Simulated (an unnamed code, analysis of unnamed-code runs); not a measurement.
**ScOF (P2_1/c): V_F, q = 0**

How does the lattice of ScOF (P2_1/c) respond to V_F at charge 0, and which states lie at the filling edge? The model is a cell of 48 host atoms with 1 F taken out.

Program: the unnamed code. Level of theory: plane-wave PAW DFT, PBEsol; relaxation and single points of a defect supercell. Results are calculated unless marked as measured.

## 1. The structure

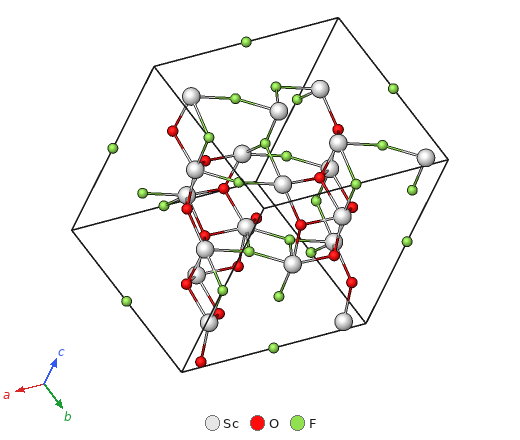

The starting structure, seen from a free direction (scandium white, oxygen red, fluorine green). Bonds to atoms that aren't drawn are left out. Some periodic images of atoms are drawn too.

The cell holds 47 atoms: 16 Sc, 16 O and 15 F. Its edges and angles: a = 9.451 Å, b = 8.407 Å, c = 9.451 Å, α = 109.8°, β = 114.3°, γ = 108.8°. It derives from ScOF (space group P2_1/c). Nearest the centre at fractional (0.493, 0.801, 0.635): Sc11 at 2.12 Å, Sc14 at 2.19 Å, Sc1 at 2.26 Å, O21 at 2.54 Å, F43 at 2.56 Å, F46 at 2.72 Å, F45 at 2.72 Å, F37 at 2.76 Å.

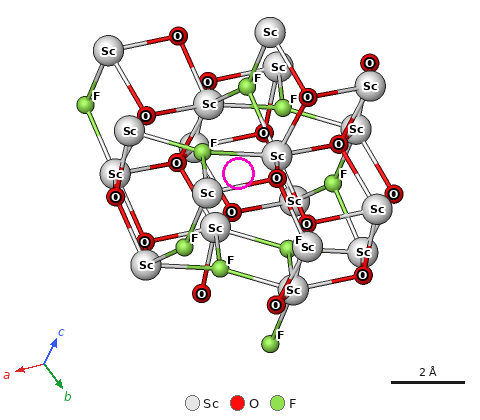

The atoms within 5 Å of the centre. A ring marks the centre wherever it is empty.

Screening for the image-charge correction: ε∞ = principal values (3.32, 3.97, 4.06), ε0 = principal values (9.11, 14.46, 15.47), from a response run on this crystal (DFPT, PBEsol) at that run's own cell.

The cell's shortest repeat is 8.4 Å.

Spin is on, and the cell's moment is fixed at 1 μB.

## 2. Relaxation, PBEsol

Each atom starts 0.08 Å or so off its site in a random direction. Forces are taken at the zone centre alone. The electron count is odd, so at least one spin is unpaired; this run locks the moment at 1 μB.

q0_M1.relax_smeared/input.yaml reads:

```yaml
crystal:
  lattice:
    - [-6.0530124, 5.12448978, 5.14087464]
    - [4.25451339, -5.12448978, 5.1297129]
    - [6.0530124, 5.12448978, -5.14087464]
  atoms:
    - { symbol: Sc, position: [0.38002762, 0.48988169, 0.58187465] }
    - { symbol: Sc, position: [0.38002762, 0.98988169, 0.08187465] }
    - { symbol: Sc, position: [0.88002762, 0.48988169, 0.08187465] }
    - { symbol: Sc, position: [0.88002762, 0.98988169, 0.58187465] }
    - { symbol: Sc, position: [0.09199296, 0.26011831, 0.14014593] }
    - { symbol: Sc, position: [0.09199296, 0.76011831, 0.64014593] }
    - { symbol: Sc, position: [0.59199296, 0.26011831, 0.64014593] }
    - { symbol: Sc, position: [0.59199296, 0.76011831, 0.14014593] }
    - { symbol: Sc, position: [0.11997238, 0.01011831, 0.41812535] }
    - { symbol: Sc, position: [0.11997238, 0.51011831, 0.91812535] }
    - { symbol: Sc, position: [0.61997238, 0.01011831, 0.91812535] }
    - { symbol: Sc, position: [0.61997238, 0.51011831, 0.41812535] }
    - { symbol: Sc, position: [0.40800704, 0.23988169, 0.85985407] }
    - { symbol: Sc, position: [0.40800704, 0.73988169, 0.35985407] }
    - { symbol: Sc, position: [0.90800704, 0.23988169, 0.35985407] }
    - { symbol: Sc, position: [0.90800704, 0.73988169, 0.85985407] }
    - { symbol: O, position: [0.37907509, 0.27782221, 0.64495376] }
    - { symbol: O, position: [0.37907509, 0.77782221, 0.14495376] }
    - { symbol: O, position: [0.87907509, 0.27782221, 0.14495376] }
    - { symbol: O, position: [0.87907509, 0.77782221, 0.64495376] }
    - { symbol: O, position: [0.36713155, 0.47217779, 0.35125288] }
    - { symbol: O, position: [0.36713155, 0.97217779, 0.85125288] }
    - { symbol: O, position: [0.86713155, 0.47217779, 0.85125288] }
    - { symbol: O, position: [0.86713155, 0.97217779, 0.35125288] }
    - { symbol: O, position: [0.12092491, 0.22217779, 0.35504624] }
    - { symbol: O, position: [0.12092491, 0.72217779, 0.85504624] }
    - { symbol: O, position: [0.62092491, 0.22217779, 0.85504624] }
    - { symbol: O, position: [0.62092491, 0.72217779, 0.35504624] }
    - { symbol: O, position: [0.13286845, 0.02782221, 0.64874712] }
    - { symbol: O, position: [0.13286845, 0.52782221, 0.14874712] }
    - { symbol: O, position: [0.63286845, 0.02782221, 0.14874712] }
    - { symbol: O, position: [0.63286845, 0.52782221, 0.64874712] }
    - { symbol: F, position: [0.49316105, 0.30089664, 0.13499776] }
    - { symbol: F, position: [0.49316105, 0.80089664, 0.63499776] }
    - { symbol: F, position: [0.99316105, 0.30089664, 0.63499776] }
    - { symbol: F, position: [0.99316105, 0.80089664, 0.13499776] }
    - { symbol: F, position: [0.33410112, 0.44910336, 0.94226441] }
    - { symbol: F, position: [0.33410112, 0.94910336, 0.44226441] }
    - { symbol: F, position: [0.83410112, 0.44910336, 0.44226441] }
    - { symbol: F, position: [0.83410112, 0.94910336, 0.94226441] }
    - { symbol: F, position: [0.00683895, 0.19910336, 0.86500224] }
    - { symbol: F, position: [0.00683895, 0.69910336, 0.36500224] }
    - { symbol: F, position: [0.50683895, 0.19910336, 0.36500224] }
    - { symbol: F, position: [0.50683895, 0.69910336, 0.86500224] }
    - { symbol: F, position: [0.16589888, 0.05089664, 0.05773559] }
    - { symbol: F, position: [0.16589888, 0.55089664, 0.55773559] }
    - { symbol: F, position: [0.66589888, 0.05089664, 0.55773559] }
    - { symbol: F, position: [0.66589888, 0.55089664, 0.05773559] }
  supercell: [1, 1, 1]
  defects: [{ vacancy: 33 }]
basis:
  ecutwfc: 420
  xc_grid: 2
hamiltonian:
  xc: pbesol
kpoints:
  mp_grid: { grid: [1, 1, 1] }
magnetization:
  spin_polarized: true
  initial_magnetization: 1
  spin_locking: { lock_magnetization: hard }
scf:
  occupations: { method: fermi_dirac, width: 0.01 }
  max_iter: 60
output:
  forces: true
  charged_corrections:
    epsilon: [[3.33, 0.0, -0.09], [0.0, 4.06, 0.0], [-0.09, 0.0, 3.96]]
    static_epsilon: [[9.23, 0.0, -0.78], [0.0, 15.47, 0.0], [-0.78, 0.0, 14.34]]
relax:
  f_tol: 0.01
  max_steps: 80
  random_displacement: { amplitude: 0.08, seed: 7 }
checkpoint:
  write: "../q0_M1.relax_smeared.run"
  compress: false
  write_wavefunctions: true
  write_every: 100000
```

Run with:

```
$ dft run input.yaml --threads 4 --pin off --max-ram 7536MiB --backend cpu --events-out ev --progress --plain --runs-dir out
```

Numbers of over 12 decimals in the logs are rounded to 6 here.

The log of the run:

```text
[... repeated set-up lines and file paths are left out, and long positions are rounded to six places ...]
Engine: dft, x86_64-unknown-linux-gnu
Pseudopotentials: kind: paw
Pseudopotential: Sc, paw, valence charge 11, recommended cutoff 420 eV (normal), Sc.paw
Pseudopotential: O, paw, valence charge 6, recommended cutoff 420 eV (normal), O.paw
Pseudopotential: F, paw, valence charge 7, recommended cutoff 420 eV (normal), F.paw
Functional definition: PBEsol
  exchange = pbesol_x
  correlation = pbesol_c
Crystal: 47 atoms, lattice volume = 542.398 Å³
Basis set: ecut = 420 eV, 10587 PW (Γ), exchange–correlation on 128×120×128 points (8 copies of the dense FFT grid, shifted against one another)
Bands: 236, of which v1, the nominal top of the filled ones, is band 189 counted from 1 (188 counted from 0)
Symmetry: 1 space group operations
k-points: 1
Non-local potential: Sc, projectors of the file, l = 0: 3, l = 1: 2, l = 2: 3, l = 3: 1
Non-local potential: O, projectors of the file, l = 0: 2, l = 1: 2, l = 2: 1
Non-local potential: F, projectors of the file, l = 0: 2, l = 1: 2, l = 2: 1
PAW form: soft (Blöchl's): semilocal exchange-correlation on the pseudo side does not see the compensation charge
PAW frozen core: Sc, regenerated for the run's functional, and the local potential with it (the file was generated under x = pbe(κ = 0.804, μ = 0.219515), c = pbe(β = 0.066725))
PAW frozen core: O, regenerated for the run's functional, and the local potential with it (the file was generated under x = pbe(κ = 0.804, μ = 0.219515), c = pbe(β = 0.066725))
PAW frozen core: F, regenerated for the run's functional, and the local potential with it (the file was generated under x = pbe(κ = 0.804, μ = 0.219515), c = pbe(β = 0.066725))
PAW one-centre angular grid: Sc, 590 points (default); XC on 64 Gauss nodes
PAW one-centre angular grid: O, 110 points (default); XC on 64 Gauss nodes
PAW one-centre angular grid: F, 110 points (default); XC on 64 Gauss nodes
Initial density: superposition of atomic densities (chi_scale 0.1, normalization cell, long waves kept (reshape's long-wave potential 0.34 eV rms))
Starting moments: Σ|m| = 1 μB on 47 of 47 sites
Initial wavefunctions: pseudopotential atomic-orbital guess
Functional: x = pbesol(κ = 0.804, μ = 0.123457), c = pbesol(β = 0.046)
SCF iter   1: F=—  HF=-54814.376917 eV  |F-HF|=—  |Δ(HF+E_count)|=         —  Δρ=1.21e-1 (↑1.21e-1 ↓1.19e-1)  dr2=3.95e2  dr2_m=9.94e-2  M=1.000 μB ∫|m|=1.066 μB  β_m=0.30  ethr=3.10e-3  ⟨swp⟩=6.0  Hψ=1756  notcnv=0  defer=48
preconditioner: auto → Resta (q_TF=auto, 2.568 Å⁻¹)  ε∞=6.7  [insulator: Δε(μ)=0.155 eV  Ē_g=10.569 eV  σ=0.010 eV  W_gap=1.00  n_scr=154 (ndim 8)  ℏωp=25.2 eV  f_vac=0.000  D(μ)=0.09/eV (n_scr^D=0)  ε∞_Penn≈6.7]
spin=Collinear: Resta preconditioning applied to the charge; magnetization (m = ρ↑ − ρ↓) channel mixes plain (no charge-response kernel on spin).
SCF iter   2: F=—  HF=-54822.585560 eV  |F-HF|=—  |Δ(HF+E_count)|=    8.21e0  Δρ=3.00e-2 (↑3.00e-2 ↓2.95e-2)  dr2=5.81e1  dr2_m=3.49e-2  M=1.000 μB ∫|m|=1.035 μB  β_m=0.35  ethr=3.10e-3  ⟨swp⟩=4.0  Hψ=1051  notcnv=0  defer=86
SCF iter   3: F=—  HF=-54841.066297 eV  |F-HF|=—  |Δ(HF+E_count)|=    1.85e1  Δρ=1.91e-2 (↑1.86e-2 ↓1.91e-2)  dr2=2.13e1  dr2_m=1.53e-2  M=1.000 μB ∫|m|=1.037 μB  β_m=0.63  ethr=3.10e-3  ⟨swp⟩=3.5  Hψ=753  notcnv=0  defer=84
SCF iter   4: F=—  HF=-54853.799607 eV  |F-HF|=—  |Δ(HF+E_count)|=    1.27e1  Δρ=9.59e-3 (↑9.59e-3 ↓9.54e-3)  dr2=1.95e0  dr2_m=2.35e-3  M=1.000 μB ∫|m|=1.046 μB  β_m=0.65  ethr=3.10e-3  ⟨swp⟩=3.0  Hψ=811  notcnv=0  defer=84
SCF iter   5: F=—  HF=-54854.046458 eV  |F-HF|=—  |Δ(HF+E_count)|=   2.47e-1  Δρ=3.77e-3 (↑3.67e-3 ↓3.77e-3)  dr2=2.84e-1  dr2_m=8.08e-4  M=1.000 μB ∫|m|=1.043 μB  β_m=0.72  ethr=5.16e-4  ⟨swp⟩=4.0  Hψ=799  notcnv=0  defer=84
SCF iter   6: F=—  HF=-54854.374164 eV  |F-HF|=—  |Δ(HF+E_count)|=         —  Δρ=1.50e-3 (↑1.49e-3 ↓1.50e-3)  dr2=4.81e-2  dr2_m=8.14e-5  M=1.000 μB ∫|m|=1.035 μB  β_m=0.72  ethr=7.54e-5  ⟨swp⟩=4.5  Hψ=845  notcnv=0  defer=84
Mixer restart at iter 6: flushing history
SCF iter   7: F=—  HF=-54854.420705 eV  |F-HF|=—  |Δ(HF+E_count)|=   4.65e-2  Δρ=7.74e-4 (↑7.72e-4 ↓7.74e-4)  dr2=1.73e-2  dr2_m=1.49e-5  M=1.000 μB ∫|m|=1.034 μB  β_m=0.86  ethr=1.28e-5  ⟨swp⟩=3.0  Hψ=717  notcnv=0  defer=84
SCF iter   8: F=—  HF=-54854.428589 eV  |F-HF|=—  |Δ(HF+E_count)|=   7.88e-3  Δρ=6.36e-4 (↑6.36e-4 ↓6.31e-4)  dr2=7.22e-3  dr2_m=8.07e-7  M=1.000 μB ∫|m|=1.033 μB  β_m=0.80  ethr=4.59e-6  ⟨swp⟩=3.0  Hψ=739  notcnv=0  defer=84
SCF iter   9: F=—  HF=-54854.429967 eV  |F-HF|=—  |Δ(HF+E_count)|=   1.38e-3  Δρ=1.32e-4 (↑1.32e-4 ↓1.30e-4)  dr2=5.32e-4  dr2_m=1.03e-6  M=1.000 μB ∫|m|=1.033 μB  β_m=0.90  ethr=1.91e-6  ⟨swp⟩=2.0  Hψ=732  notcnv=0  defer=84
SCF iter  10: F=—  HF=-54854.430286 eV  |F-HF|=—  |Δ(HF+E_count)|=   3.19e-4  Δρ=3.91e-5 (↑3.91e-5 ↓3.91e-5)  dr2=3.95e-5  dr2_m=5.36e-8  M=1.000 μB ∫|m|=1.033 μB  β_m=0.94  ethr=1.41e-7  ⟨swp⟩=2.0  Hψ=702  notcnv=0  defer=84
SCF iter  11: F=—  HF=-54854.430289 eV  |F-HF|=—  |Δ(HF+E_count)|=   2.95e-6  Δρ=3.19e-5 (↑3.19e-5 ↓3.11e-5)  dr2=1.42e-5  dr2_m=3.93e-8  M=1.000 μB ∫|m|=1.033 μB  β_m=0.82  ethr=1.05e-8  ⟨swp⟩=2.0  Hψ=721  notcnv=0  defer=84
SCF iter  12: F=—  HF=-54854.430296 eV  |F-HF|=—  |Δ(HF+E_count)|=   6.97e-6  Δρ=5.67e-6 (↑5.67e-6 ↓5.05e-6)  dr2=6.46e-7  dr2_m=9.48e-9  M=1.000 μB ∫|m|=1.033 μB  β_m=0.91  ethr=3.77e-9  ⟨swp⟩=2.0  Hψ=721  notcnv=0  defer=84
SCF iter  13: F=-54854.430296 eV  HF=-54854.430296 eV  |F-HF|=1.09e-8  |Δ(HF+E_count)|=   3.78e-7  Δρ=2.36e-6 (↑2.36e-6 ↓2.35e-6)  dr2=1.13e-7  dr2_m=5.87e-10  M=1.000 μB ∫|m|=1.033 μB  ethr=1.71e-10  ⟨swp⟩=1.0  Hψ=1249  notcnv=0
SCF 1 converged in 13 iterations: F = -54854.430296 eV  dr2 = 1.13e-7
  greatest PAW one-centre occupation: 0.998 electrons in one spin orbital (limit 2), on the Sc atom at site 15 (counted from 0), in its partial waves of l = 0
relax step   1: F+E_penalty+E_count = -54854.43029619 eV  Δ(F+E_penalty+E_count) = +0.000e0 eV  max|allowed force component| = 1.955e0 eV/Å  Δτ_max = 0.0000 Å  (13 SCF iters, dr2 threshold 2.50e-6 eV, accepted)
[... the SCF cycles and remarks between the steps are left out from here to the last step ...]
relax step   2: F+E_penalty+E_count = -54855.82048737 eV  Δ(F+E_penalty+E_count) = -1.390e0 eV  max|allowed force component| = 8.995e-1 eV/Å  Δτ_max = 0.1246 Å  (7 SCF iters, dr2 threshold 1.00e-4 eV, accepted)
relax step   3: F+E_penalty+E_count = -54856.23805358 eV  Δ(F+E_penalty+E_count) = -4.176e-1 eV  max|allowed force component| = 7.762e-2 eV/Å  Δτ_max = 0.0982 Å  (6 SCF iters, dr2 threshold 5.06e-5 eV, accepted)
relax step   4: F+E_penalty+E_count = -54856.24469038 eV  Δ(F+E_penalty+E_count) = -6.637e-3 eV  max|allowed force component| = 4.168e-2 eV/Å  Δτ_max = 0.0252 Å  (8 SCF iters, dr2 threshold 3.77e-7 eV, accepted)
relax step   5: F+E_penalty+E_count = -54856.24576235 eV  Δ(F+E_penalty+E_count) = -1.072e-3 eV  max|allowed force component| = 1.216e-2 eV/Å  Δτ_max = 0.0159 Å  (7 SCF iters, dr2 threshold 1.09e-7 eV, accepted)
SCF iter   1: F=—  HF=-54856.246189 eV  |F-HF|=—  |Δ(HF+E_count)|=         —  Δρ=6.83e-5 (↑6.83e-5 ↓6.51e-5)  dr2=6.39e-5  dr2_m=4.43e-7  M=1.000 μB ∫|m|=1.036 μB  β_m=0.65  ethr=1.62e-7  ⟨swp⟩=4.0  Hψ=1026  notcnv=0  defer=82
SCF iter   2: F=—  HF=-54856.245810 eV  |F-HF|=—  |Δ(HF+E_count)|=   3.79e-4  Δρ=2.36e-5 (↑2.36e-5 ↓2.26e-5)  dr2=7.88e-6  dr2_m=6.99e-8  M=1.000 μB ∫|m|=1.036 μB  β_m=0.60  ethr=1.70e-8  ⟨swp⟩=2.0  Hψ=731  notcnv=0  defer=82
SCF iter   3: F=—  HF=-54856.245809 eV  |F-HF|=—  |Δ(HF+E_count)|=   6.69e-7  Δρ=7.04e-6 (↑7.04e-6 ↓7.00e-6)  dr2=9.09e-7  dr2_m=4.77e-9  M=1.000 μB ∫|m|=1.036 μB  β_m=0.63  ethr=2.09e-9  ⟨swp⟩=2.0  Hψ=689  notcnv=0  defer=82
SCF iter   4: F=—  HF=-54856.245809 eV  |F-HF|=—  |Δ(HF+E_count)|=   2.58e-8  Δρ=2.84e-6 (↑2.84e-6 ↓2.76e-6)  dr2=1.33e-7  dr2_m=5.14e-10  M=1.000 μB ∫|m|=1.036 μB  β_m=0.72  ethr=2.41e-10  ⟨swp⟩=2.0  Hψ=690  notcnv=0  defer=82
SCF iter   5: F=-54856.245809 eV  HF=-54856.245809 eV  |F-HF|=1.07e-8  |Δ(HF+E_count)|=   5.95e-8  Δρ=9.05e-7 (↑9.05e-7 ↓7.52e-7)  dr2=2.04e-8  dr2_m=3.25e-10  M=1.000 μB ∫|m|=1.036 μB  ethr=2.65e-11  ⟨swp⟩=2.0  Hψ=1521  notcnv=0
SCF 6 converged in 5 iterations: F = -54856.245809 eV  dr2 = 2.04e-8
relax step   6: F+E_penalty+E_count = -54856.24580939 eV  Δ(F+E_penalty+E_count) = -4.704e-5 eV  max|allowed force component| = 1.470e-3 eV/Å  Δτ_max = 0.0026 Å  (5 SCF iters, accepted)
NSCF: frozen V_eff on 1 k-points
the band table was solved once a step of the walk had ended and its energy, with any forces and stress, was formed, with the checks that follow a solve (1938 applications of the Hamiltonian). They found nothing against the state; [...]
SCF converged after 5 iterations
Magnetization: 1.0000 μB (189.0000 up, 188.0000 down)
Absolute magnetization: 1.0380 μB (∫|ρ↑−ρ↓|, with the PAW one-centre terms)
Spin contamination: 0.0012 ħ² per cell (⟨S²⟩ above its minimum at these occupations)
Per-site moments (μB) at R_I (Å): [(0.066823, 0.848996), (0.00226479, 0.847967), (0.000803044, 0.849843), [... 44 left out ...]
Free energy (F): -54856.245809 eV
Harris-Foulkes:  -54856.245809 eV  (|F-HF|=1.07e-8)
Internal energy: -54856.245809 eV  (E = F + TS)
E sigma→0 (E₀):  -54856.245809 eV
Fermi energy:    11.251043 (↑ 11.352695, ↓ 9.524297) eV
--- Per-component energies (eV) ---
  E_band       = -2856.095153
  E_kinetic    = 10129.125862
  E_local      = -26320.847947  (includes V_loc(G=0)·N_el)
  E_nonlocal   = 3149.431540
  E_hartree    = 9346.520641
  E_xc         = -4038.385496
  E_vxc        = -5127.278822  (∫ρ·V_xc dr)
  E_paw        = -20234.803268  (= ΣΔE_a)
  E_vpaw       = -3379.638146  (= ΣTr[D̂ρ^β])
  E_aug_tail   = 0.070515  (compensation charges beyond the density's cutoff)
  E_ewald      = -26890.623303
  E_core_change = 3.265647  (= ΣΔE_core)
  E_smearing   = -0.000000  (= −TS)
  E_closure    = -0.000000  (closes the sum)
  Σ components = -54856.245809   (vs F -54856.245809, Δ=0.00e0)
--- Forces (eV/Å), atoms counted from 1 ---
  atom   1  Sc     0.00069901    -0.00094035     0.00026293
  atom   2  Sc    -0.00016894     0.00027932    -0.00144456
  [... 8 atoms left out ...]
  atom  11  Sc    -0.00084156     0.00036177    -0.00066313
  [... 2 atoms left out ...]
  atom  14  Sc     0.00147026    -0.00018084    -0.00032348
  [... 6 atoms left out ...]
  atom  21  O      0.00116561    -0.00002497     0.00052372
  [... 5 atoms left out ...]
  atom  27  O      0.00000073     0.00087465     0.00049084
  [... 9 atoms left out ...]
  atom  37  F      0.00022710    -0.00011289     0.00011359
  [... 1 atom left out ...]
  atom  39  F      0.00051530    -0.00015120     0.00049507
  [... 3 atoms left out ...]
  atom  43  F     -0.00035307    -0.00018871     0.00027322
  [... 1 atom left out ...]
  atom  45  F      0.00010443     0.00009420     0.00049690
  atom  46  F     -0.00009087     0.00009558    -0.00040436
  [... 1 atom left out ...]
  max |Σ_I F_I| component: 1.13e-5 eV/Å
--- Band table (eV) ---
  k-point 0 ↑: bands = ["-39.6602", "-39.6498", "-39.6365", "-39.6250", [... 228 left out ...] "13.7205", "13.7575", "13.8713", "13.8797"]
  k-point 0 ↓: bands = ["-39.6560", "-39.6452", "-39.6336", "-39.6228", [... 228 left out ...] "13.7437", "13.8042", "13.9246", "13.9436"]
--- Relaxed structure (6 steps of the walk, 6 accepted, 0 SCFs on fresh bases) ---
  F+E_penalty+E_count = -54856.24580939 eV   max|allowed force component| = 1.470e-3 eV/Å
  atoms:
    - { symbol: Sc, position: [0.377243, 0.487221, 0.582958] }
    - { symbol: Sc, position: [0.378364, 0.990694, 0.080935] }
    [... 8 atoms left out ...]
    - { symbol: Sc, position: [0.619807, 0.011244, 0.919906] }
    [... 2 atoms left out ...]
    - { symbol: Sc, position: [0.405238, 0.739448, 0.355240] }
    [... 6 atoms left out ...]
    - { symbol: O, position: [0.367255, 0.482599, 0.359135] }
    [... 5 atoms left out ...]
    - { symbol: O, position: [0.619849, 0.220469, 0.854056] }
    [... 9 atoms left out ...]
    - { symbol: F, position: [0.331056, 0.946808, 0.438876] }
    [... 1 atom left out ...]
    - { symbol: F, position: [0.831760, 0.950717, 0.938020] }
    [... 3 atoms left out ...]
    - { symbol: F, position: [0.507843, 0.704211, 0.862694] }
    [... 1 atom left out ...]
    - { symbol: F, position: [0.165628, 0.550424, 0.558986] }
    - { symbol: F, position: [0.662771, 0.046883, 0.559337] }
    [... 1 atom left out ...]
```

Wall time 38 s (4 threads of Intel Xeon Platinum 8488C (Sapphire Rapids), shared host); peak memory 1.2 GiB; 2.2 min of CPU time.

Step by step:

```
step  energy less that of the first step (eV)  largest force component (eV/Å)
   1                                   0.0000                          1.9554
   2                                  -1.3902                          0.8995
   3                                  -1.8078                          0.0776
   4                                  -1.8144                          0.0417
   5                                  -1.8155                          0.0122
   6                                  -1.8155                          0.0015
```

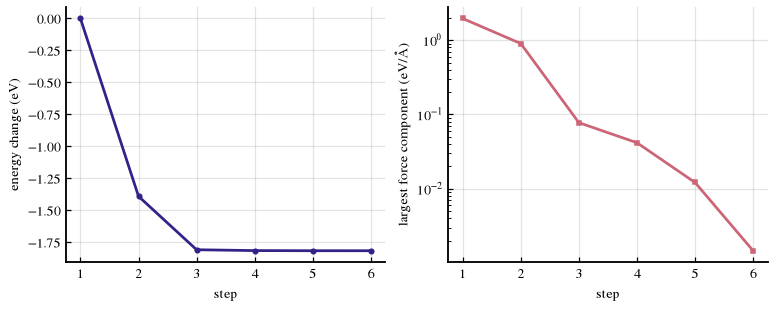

Energy and largest force along the relaxation.

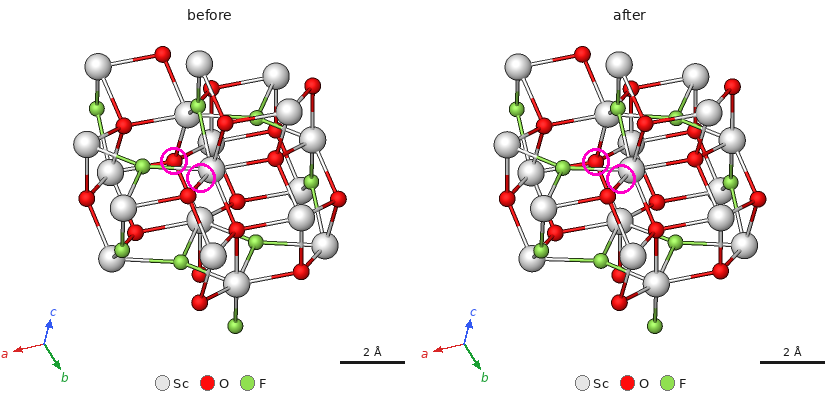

Before and after: the atoms that start within 5 Å of the centre. O21, which moves most, is ringed if it is among them. A ring with no atom in it marks the empty centre.

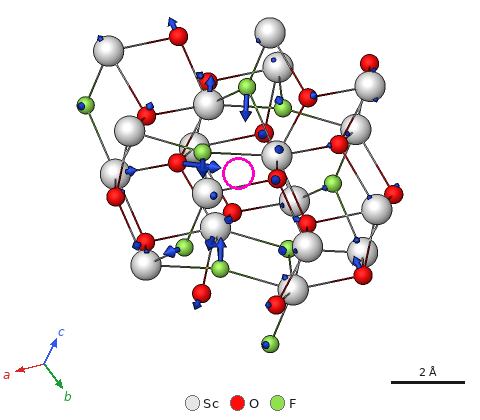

Displacements in the relaxation from the typed sites near the centre, exaggerated, the mean shift taken out; the longest in the cell stands for 0.09 Å. A ring marks the centre wherever it is empty.

The atoms that moved most (Å, from the sites as typed, ahead of the random displacement, the mean shift of all atoms taken out):

```
atom      dx      dy      dz  length
 O21   0.086   0.000   0.020   0.088
 F43  -0.004  -0.021   0.049   0.054
 F36  -0.022  -0.030   0.033   0.050
 F46   0.006   0.025  -0.039   0.047
 F33   0.028  -0.024  -0.025   0.045
 F39  -0.010  -0.030   0.024   0.040
 F40  -0.016   0.024   0.024   0.038
 F44   0.022   0.020  -0.016   0.034
```

The largest force component ends at 0.0015 eV/Å, within the tolerance of 0.01 eV/Å. The energy fell by 1.82 eV, counted from the randomly displaced start.

Neighbours of the ideal centre at the end:

```
atom  distance (Å)
Sc11         2.137
Sc14         2.222
 Sc1         2.283
 O21         2.458
 F43         2.514
 F46         2.676
 F39         2.727
 F45         2.733
 F37         2.775
```

[end of part 1 of 2]

[Logs are printed without paths, hosts, clocks, repeated set-up lines and the standing remarks that a program may print on its own settings, such as how far it seeks lower states.]

[Hosts, paths, dates, database ids (printed as entryN), source tags and the programs' standing remarks are cut or masked in the printed files.]

[A defect's name tells the site on which it was built; relaxed atoms can leave that site.]

[For some hosts the program warned that the k-mesh of the response run may be too coarse for force constants and the static dielectric constant; such warnings are not shown here.]
